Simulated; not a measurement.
## Effective band structure of Be2B with a Be vacancy

Aim: the bands of Be2B with a Be vacancy unfolded onto the small cell's zone, to see what the defect does to them.

Method: DFT, PBEsol, plane-wave PAW, default files, scalar-relativistic.

**1. The host crystal**

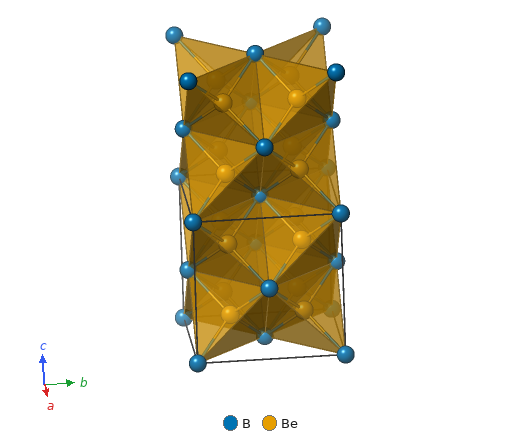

The cell as given, slightly off an axis (boron blue, beryllium orange). 1×1×2 cells are drawn. This picture shows the conventional cell, with its axes. Some periodic images of atoms are drawn too.

**2. The host crystal**

The perfect host is the reference for the supercell.

input.yaml reads:

```yaml
crystal:
  lattice:
    - [0.0, 2.335, 2.335]
    - [2.335, 0.0, 2.335]
    - [2.335, 2.335, 0.0]
  atoms:
    - { symbol: B, position: [0.0, 0.0, 0.0] }
    - { symbol: Be, position: [0.75, 0.75, 0.75] }
    - { symbol: Be, position: [0.25, 0.25, 0.25] }
kpoints:
  mp_grid: { grid: [8, 8, 8] }
scf:
  occupations: { method: fermi_dirac, width: 0.05 }
  n_extra_bands: 4
hamiltonian:
  xc: pbesol
  pseudopotentials: { kind: paw }
output:
  forces: true
  stress: true
```

On the command line:

```console
$ dft run input.yaml --threads 4 --pin off --max-ram 12288MiB --backend cpu --events-out ev --progress --plain --runs-dir out
```

Numbers of over 12 decimals in the logs are rounded to 6 here.

The program printed:

```text
scf.n_extra_bands = 4 over 4 filled bands (N_el = 7.0): the run solves 8 bands
Engine: dft, x86_64-unknown-linux-gnu
Pseudopotentials: kind: paw
Pseudopotential: B, paw, valence charge 3, recommended cutoff 420 eV (normal), B.paw
Pseudopotential: Be, paw, valence charge 2, recommended cutoff 420 eV (normal), Be.paw
Functional definition: PBEsol
  exchange = pbesol_x
  correlation = pbesol_c
Crystal: 3 atoms, lattice volume = 25.462 Å³
Basis set: ecut = 420 eV, 531 PW (Γ), exchange–correlation on 48×48×48 points (8 copies of the dense FFT grid, shifted against one another)
Bands: 8, of which v1, the nominal top of the filled ones, is band 4 counted from 1 (3 counted from 0)
Symmetry: 48 space group operations
Space group: Fm-3m (ITA 225), of the structure as read, at distance tolerance 2.9e-5 Å
k-points: 29 of 512
Non-local potential: B, projectors of the file, l = 0: 2, l = 1: 2, l = 2: 1
Non-local potential: Be, projectors of the file, l = 0: 2, l = 1: 2, l = 2: 1
PAW form: soft (Blöchl's): semilocal exchange-correlation on the pseudo side does not see the compensation charge
PAW frozen core: B, regenerated for the run's functional, and the local potential with it (the file was generated under x = pbe(κ = 0.804, μ = 0.219515), c = pbe(β = 0.066725))
PAW frozen core: Be, regenerated for the run's functional, and the local potential with it (the file was generated under x = pbe(κ = 0.804, μ = 0.219515), c = pbe(β = 0.066725))
PAW one-centre angular grid: B, 110 points (default); XC on 64 Gauss nodes
PAW one-centre angular grid: Be, 110 points (default); XC on 64 Gauss nodes
Initial density: superposition of atomic densities (neutral atoms: chi_scale 0, normalization atom), corrected by the library's trained network
Initial wavefunctions: pseudopotential atomic-orbital guess
Functional: x = pbesol(κ = 0.804, μ = 0.123457), c = pbesol(β = 0.046)
SCF iter   1: F=—  HF=-333.166169 eV  |F-HF|=—  |Δ(HF+E_count)|=         —  Δρ=3.43e-3  dr2=4.39e-3  ethr=1.77e-3  ⟨swp⟩=5.3  Hψ=1785  notcnv=0
preconditioner: auto → none  [insulator: Δε(μ)=0.176 eV  Ē_g=11.421 eV  σ=0.050 eV  W_gap=0.66  n_scr=0 (ndim 8)  ℏωp=19.5 eV  f_vac=0.000  D(μ)=0.44/eV (n_scr^D=0)  ε∞_Penn≈3.9]
SCF iter   2: F=—  HF=-333.164596 eV  |F-HF|=—  |Δ(HF+E_count)|=   1.57e-3  Δρ=5.39e-4  dr2=7.56e-5  ethr=6.27e-5  ⟨swp⟩=1.3  Hψ=476  notcnv=0
SCF iter   3: F=—  HF=-333.164578 eV  |F-HF|=—  |Δ(HF+E_count)|=   1.85e-5  Δρ=2.17e-4  dr2=1.08e-5  ethr=1.08e-6  ⟨swp⟩=1.4  Hψ=252  notcnv=0
iter 4 did not close the SCF: its close was put off for the readings that it lacked (scf_convergence_deferred on its scf_iter line)
SCF iter   4: F=-333.164570 eV  HF=-333.164570 eV  |F-HF|=1.83e-9  |Δ(HF+E_count)|=   8.22e-6  Δρ=1.33e-5  dr2=1.57e-8  ethr=1.55e-7  ⟨swp⟩=2.0  Hψ=321  notcnv=0
iter 5 did not close the SCF: its close was put off for the readings that it lacked (scf_convergence_deferred on its scf_iter line)
SCF iter   5: F=-333.164570 eV  HF=-333.164570 eV  |F-HF|=6.18e-11  |Δ(HF+E_count)|=   1.45e-9  Δρ=8.84e-7  dr2=1.63e-10  ethr=2.24e-10  ⟨swp⟩=1.2  Hψ=236  notcnv=0
SCF iter   6: F=-333.164570 eV  HF=-333.164570 eV  |F-HF|=1.42e-12  |Δ(HF+E_count)|=  1.02e-11  Δρ=1.60e-7  dr2=2.22e-12  ethr=2.33e-12  ⟨swp⟩=1.0  Hψ=664  notcnv=0
SCF 1 converged in 6 iterations: F = -333.164570 eV  dr2 = 2.22e-12
  greatest PAW one-centre occupation: 0.523 electrons in one spin orbital (limit 2), on the B atom at site 0 (counted from 0), in its partial waves of l = 0
SCF converged after 6 iterations
Free energy (F): -333.164570 eV
Harris-Foulkes:  -333.164570 eV  (|F-HF|=1.42e-12)
Internal energy: -333.160534 eV  (E = F + TS)
E sigma→0 (E₀):  -333.162552 eV
Entropy (-TS):   -0.004036 eV (-1.345 meV/atom)
Fermi energy:    6.236194 eV
--- Per-component energies (eV) ---
  E_band       = 14.215190
  E_kinetic    = 86.503231
  E_local      = -25.002018  (includes V_loc(G=0)·N_el)
  E_nonlocal   = 20.591079
  E_hartree    = 7.742139
  E_xc         = -69.941166
  E_vxc        = -78.056998  (∫ρ·V_xc dr)
  E_paw        = -189.808875  (= ΣΔE_a)
  E_vpaw       = -5.304380  (= ΣTr[D̂ρ^β])
  E_aug_tail   = -0.000004  (compensation charges beyond the density's cutoff)
  E_ewald      = -163.278693
  E_core_change = 0.033774  (= ΣΔE_core)
  E_smearing   = -0.004036  (= −TS)
  E_closure    = 0.000000  (closes the sum)
  Σ components = -333.164570   (vs F -333.164570, Δ=0.00e0)
--- Forces (eV/Å), atoms counted from 1 ---
  atom   1  B     -0.00000000    -0.00000000     0.00000000
  atom   2  Be     0.00000000    -0.00000000     0.00000000
  atom   3  Be     0.00000000     0.00000000    -0.00000000
  max |Σ_I F_I| component: 1.85e-17 eV/Å
--- Stress (GPa, compression-positive) ---
       -9.895982       0.000000      -0.000000
        0.000000      -9.895982       0.000000
        0.000000       0.000000      -9.895982
  P = ⅓ Tr σ = -9.8960 GPa (-98.960 kbar)
```

The job ended after 1.2 s (4 threads of AMD EPYC 9R14 (Zen 4), shared host; peak memory 0.3 GiB).

Reading the cycles: dr2 is the Hartree energy of the density residual (eV), the measure of convergence; HF is the Harris–Foulkes estimate of the energy, which meets the free energy F at convergence.

This step gave:

```
free energy             : -333.1646 eV
energy at zero smearing : -333.1626 eV
smearing term TS        : 0.004036 eV
Fermi energy            : 6.236 eV
symmetry operations     : 48
pressure                : -9.896 GPa
```

At this lattice the functional leaves a pressure of -9.9 GPa, which narrows the bands against the functional's own equilibrium.

The run ends at a pressure of -9.90 GPa.

**3. Relaxation**

System of this step: Be15B8. The cell holds 23 atoms: 8 B and 15 Be. Cell: a = 6.604 Å, b = 6.604 Å, c = 6.604 Å, α = 60.0°, β = 120.0°, γ = 120.0°. It derives from Be2B. How the cell was made: vacancy; removed: Be. Nearest the centre at fractional (0.875, 0.625, 0.125): B2 at 2.02 Å, B5 at 2.02 Å, B8 at 2.02 Å, B6 at 2.02 Å, Be13 at 2.33 Å, Be10 at 2.33 Å, Be16 at 2.33 Å, Be9 at 2.33 Å.

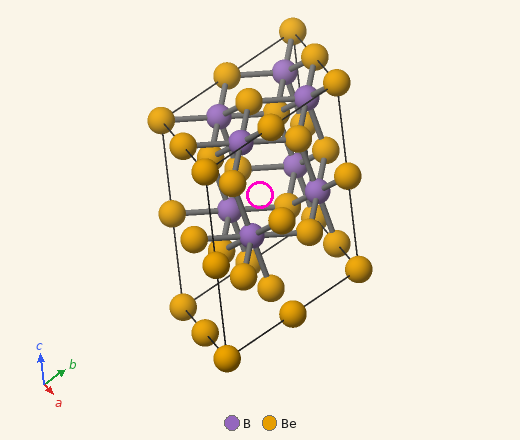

The cell of this step (boron purple, beryllium orange). A ring marks the centre wherever it is empty. Bonds to atoms that aren't drawn are left out. Some periodic images of atoms are drawn too.

Atoms near a foreign or missing neighbour move off the ideal sites, so they are relaxed first.

input.yaml reads:

```yaml
crystal:
  lattice:
    - [0.0, -4.67, -4.67]
    - [4.67, 4.67, 0.0]
    - [4.67, 0.0, 4.67]
  atoms:
    - { symbol: B, position: [0.5, 0.0, 0.0] }
    - { symbol: B, position: [0.5, 0.5, 0.0] }
    - { symbol: B, position: [0.5, 0.0, 0.5] }
    - { symbol: B, position: [0.5, 0.5, 0.5] }
    - { symbol: B, position: [0.0, 0.0, 0.0] }
    - { symbol: B, position: [0.0, 0.5, 0.0] }
    - { symbol: B, position: [0.0, 0.0, 0.5] }
    - { symbol: B, position: [0.0, 0.5, 0.5] }
    - { symbol: Be, position: [0.125, 0.375, 0.375] }
    - { symbol: Be, position: [0.125, 0.875, 0.375] }
    - { symbol: Be, position: [0.125, 0.375, 0.875] }
    - { symbol: Be, position: [0.125, 0.875, 0.875] }
    - { symbol: Be, position: [0.625, 0.375, 0.375] }
    - { symbol: Be, position: [0.625, 0.875, 0.375] }
    - { symbol: Be, position: [0.625, 0.375, 0.875] }
    - { symbol: Be, position: [0.625, 0.875, 0.875] }
    - { symbol: Be, position: [0.375, 0.125, 0.125] }
    - { symbol: Be, position: [0.375, 0.625, 0.125] }
    - { symbol: Be, position: [0.375, 0.125, 0.625] }
    - { symbol: Be, position: [0.375, 0.625, 0.625] }
    - { symbol: Be, position: [0.875, 0.125, 0.125] }
    - { symbol: Be, position: [0.875, 0.125, 0.625] }
    - { symbol: Be, position: [0.875, 0.625, 0.625] }
kpoints:
  mp_grid: { grid: [6, 6, 6] }
scf:
  occupations: { method: fermi_dirac, width: 0.05 }
  n_extra_bands: 24
hamiltonian:
  xc: pbesol
  pseudopotentials: { kind: paw }
output:
  forces: true
relax:
  f_tol: 0.04
  max_steps: 40
```

The program printed:

```text
[...]
Crystal: 23 atoms, lattice volume = 203.695 Å³
Basis set: ecut = 420 eV, 3943 PW (Γ), exchange–correlation on 90×90×90 points (8 copies of the dense FFT grid, shifted against one another)
Bands: 51, of which v1, the nominal top of the filled ones, is band 27 counted from 1 (26 counted from 0)
Symmetry: 24 space group operations
[...]
k-points: 16 of 216 (time reversal used)
[...]
SCF iter   1: F=—  HF=-2571.894528 eV  |F-HF|=—  |Δ(HF+E_count)|=         —  Δρ=3.64e-3  dr2=4.34e-2  ethr=1.77e-3  ⟨swp⟩=7.1  Hψ=4675  notcnv=0  defer=130
[...]
SCF iter   6: F=-2571.878994 eV  HF=-2571.878994 eV  |F-HF|=1.74e-8  |Δ(HF+E_count)|=   5.28e-8  Δρ=4.37e-6  dr2=6.54e-8  ethr=2.91e-9  ⟨swp⟩=1.0  Hψ=1846  notcnv=0
SCF 1 converged in 6 iterations: F = -2571.878994 eV  dr2 = 6.54e-8
[...]
relax step   1: F+E_penalty+E_count = -2571.87899390 eV  Δ(F+E_penalty+E_count) = +0.000e0 eV  max|allowed force component| = 2.657e-1 eV/Å  Δτ_max = 0.0000 Å  (6 SCF iters, dr2 threshold 4.00e-5 eV, accepted)
[...]
iter 1 solved again at ethr=5.98e-5 eV; its pass at ethr=3.10e-3 eV (dr2=3.23e-2 eV) is discarded
[...]
SCF iter   5: F=-2571.926271 eV  HF=-2571.926271 eV  |F-HF|=1.11e-7  |Δ(HF+E_count)|=   4.55e-6  Δρ=1.37e-5  dr2=6.11e-7  ethr=8.17e-9  ⟨swp⟩=4.0  Hψ=2142  notcnv=0
SCF 2 converged in 5 iterations: F = -2571.926271 eV  dr2 = 6.11e-7
[...]
relax step   2: F+E_penalty+E_count = -2571.92627118 eV  Δ(F+E_penalty+E_count) = -4.728e-2 eV  max|allowed force component| = 1.430e-1 eV/Å  Δτ_max = 0.0285 Å  (5 SCF iters, dr2 threshold 4.41e-6 eV, accepted)
SCF iter   1: F=—  HF=-2571.953504 eV  |F-HF|=—  |Δ(HF+E_count)|=         —  Δρ=2.49e-3  dr2=4.03e-2  ethr=6.68e-4  ⟨swp⟩=3.8  Hψ=1643  notcnv=0  defer=227
[...]
SCF iter   7: F=-2571.942855 eV  HF=-2571.942855 eV  |F-HF|=5.20e-9  |Δ(HF+E_count)|=   1.11e-8  Δρ=1.31e-6  dr2=9.34e-9  ethr=1.85e-10  ⟨swp⟩=3.6  Hψ=1753  notcnv=0
SCF 3 converged in 7 iterations: F = -2571.942855 eV  dr2 = 9.34e-9
[...]
relax step   3: F+E_penalty+E_count = -2571.94285536 eV  Δ(F+E_penalty+E_count) = -1.658e-2 eV  max|allowed force component| = 8.225e-3 eV/Å  Δτ_max = 0.0323 Å  (7 SCF iters, accepted)
SCF converged after 7 iterations
Free energy (F): -2571.942855 eV
[...]
Internal energy: -2571.890372 eV  (E = F + TS)
E sigma→0 (E₀):  -2571.916614 eV
Entropy (-TS):   -0.052484 eV (-2.282 meV/atom)
Fermi energy:    5.832364 eV
[...]
--- Forces (eV/Å), atoms counted from 1 ---
  atom   1  B     -0.00477100     0.00477100    -0.00477100
  atom   2  B      0.00822534    -0.00822534    -0.00822534
  atom   3  B      0.00477100     0.00477100     0.00477100
  atom   4  B     -0.00477100    -0.00477100     0.00477100
  atom   5  B     -0.00822534    -0.00822534     0.00822534
  atom   6  B      0.00822534     0.00822534     0.00822534
  atom   7  B      0.00477100    -0.00477100    -0.00477100
  atom   8  B     -0.00822534     0.00822534    -0.00822534
  atom   9  Be     0.00000000     0.00145413     0.00000000
  atom  10  Be    -0.00145413     0.00000000    -0.00000000
  atom  11  Be     0.00000000     0.00000000    -0.00000000
  atom  12  Be     0.00000000     0.00000000     0.00145413
  atom  13  Be     0.00000000     0.00000000    -0.00145413
  atom  14  Be     0.00000000    -0.00000000     0.00000000
  atom  15  Be     0.00145413     0.00000000    -0.00000000
  atom  16  Be     0.00000000    -0.00145413    -0.00000000
  atom  17  Be    -0.00000000     0.00020202    -0.00000000
  atom  18  Be    -0.00020202    -0.00000000     0.00000000
  atom  19  Be    -0.00000000    -0.00000000    -0.00000000
  atom  20  Be    -0.00000000    -0.00000000     0.00020202
  atom  21  Be    -0.00000000    -0.00000000    -0.00020202
  atom  22  Be     0.00020202     0.00000000     0.00000000
  atom  23  Be    -0.00000000    -0.00020202    -0.00000000
  max |Σ_I F_I| component: 2.11e-17 eV/Å
--- Relaxed structure (3 steps of the walk, 3 accepted, 0 SCFs on fresh bases) ---
  F+E_penalty+E_count = -2571.94285536 eV   max|allowed force component| = 8.225e-3 eV/Å
  atoms:
    - { symbol: B, position: [0.500341, -0.00034083, 0.00102249] }
    - { symbol: B, position: [0.488723, 0.496241, -0.00375898] }
    - { symbol: B, position: [0.500341, -0.00034083, 0.499659] }
    - { symbol: B, position: [0.500341, 0.501022, 0.499659] }
    - { symbol: B, position: [0.00375898, 0.011277, -0.00375898] }
    - { symbol: B, position: [0.00375898, 0.496241, -0.00375898] }
    - { symbol: B, position: [-0.00102249, -0.00034083, 0.499659] }
    - { symbol: B, position: [0.00375898, 0.496241, 0.511277] }
    - { symbol: Be, position: [0.125805, 0.374195, 0.375805] }
    - { symbol: Be, position: [0.125805, 0.875805, 0.375805] }
    - { symbol: Be, position: [0.125, 0.375, 0.875000] }
    - { symbol: Be, position: [0.125805, 0.875805, 0.874195] }
    - { symbol: Be, position: [0.624195, 0.374195, 0.375805] }
    - { symbol: Be, position: [0.625, 0.875000, 0.375000] }
    - { symbol: Be, position: [0.624195, 0.374195, 0.874195] }
    - { symbol: Be, position: [0.624195, 0.875805, 0.874195] }
    - { symbol: Be, position: [0.376557, 0.123443, 0.126557] }
    - { symbol: Be, position: [0.376557, 0.626557, 0.126557] }
    - { symbol: Be, position: [0.375, 0.125, 0.625] }
    - { symbol: Be, position: [0.376557, 0.626557, 0.623443] }
    - { symbol: Be, position: [0.873443, 0.123443, 0.126557] }
    - { symbol: Be, position: [0.873443, 0.123443, 0.623443] }
    - { symbol: Be, position: [0.873443, 0.626557, 0.623443] }
```

Wall time 4.1 s (4 threads); peak memory 0.64 GiB.

The steps of the relaxation:

```csv
step,energy less that of the first step (eV),largest force component (eV/Å)
1,0.0000,0.2657
2,-0.0473,0.1430
3,-0.0639,0.0082
```

Forces are held to the 24 operations that the run works with; a distortion that breaks them can't arise in this run.

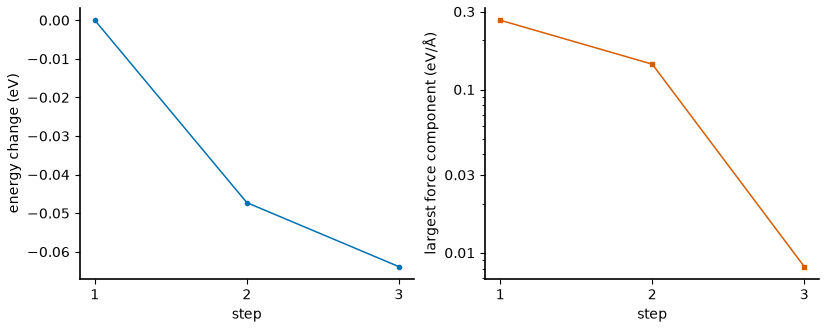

Energy and largest force along the relaxation.

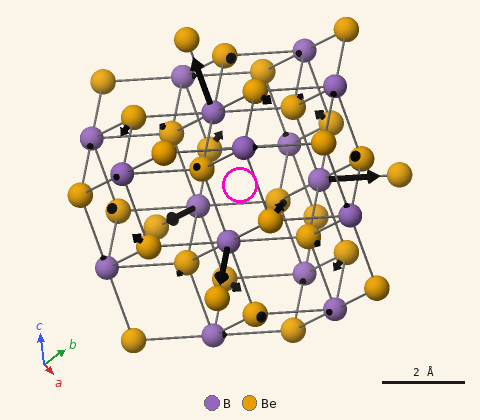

Displacements in the relaxation near the centre, exaggerated; the longest in the cell stands for 0.06 Å. A ring marks the centre wherever it is empty.

The atoms that moved most (Å):

```csv
atom,dx,dy,dz,length
B6,-0.035,-0.035,-0.035,0.061
B5,0.035,0.035,-0.035,0.061
B8,0.035,-0.035,0.035,0.061
B2,-0.035,0.035,0.035,0.061
Be23,0.000,0.015,0.000,0.015
Be21,0.000,0.000,0.015,0.015
Be20,0.000,0.000,-0.015,0.015
Be18,0.015,0.000,0.000,0.015
```

Numbers from this step:

- free energy: -2571.9429 eV
- energy at zero smearing: -2571.9166 eV
- smearing term TS: 0.05248 eV
- Fermi energy: 5.832 eV
- symmetry operations: 24

The relaxation ends 2.8 meV an atom lower, with a largest force component of 0.0082 eV/Å.

[end of part 1 of 3]

[Logs are printed without paths, hosts, clocks, repeated set-up lines and the standing remarks that a program may print on its own settings, such as how far it seeks lower states.]

[Hosts, paths, dates, database ids (printed as entryN), source tags and the programs' standing remarks are cut or masked in the printed files.]

[Maps of the electrostatic potential energy from the program leave out the sawtooth potential of an applied field or a dipole correction, so their vacuum need not be flat; work functions include it.]
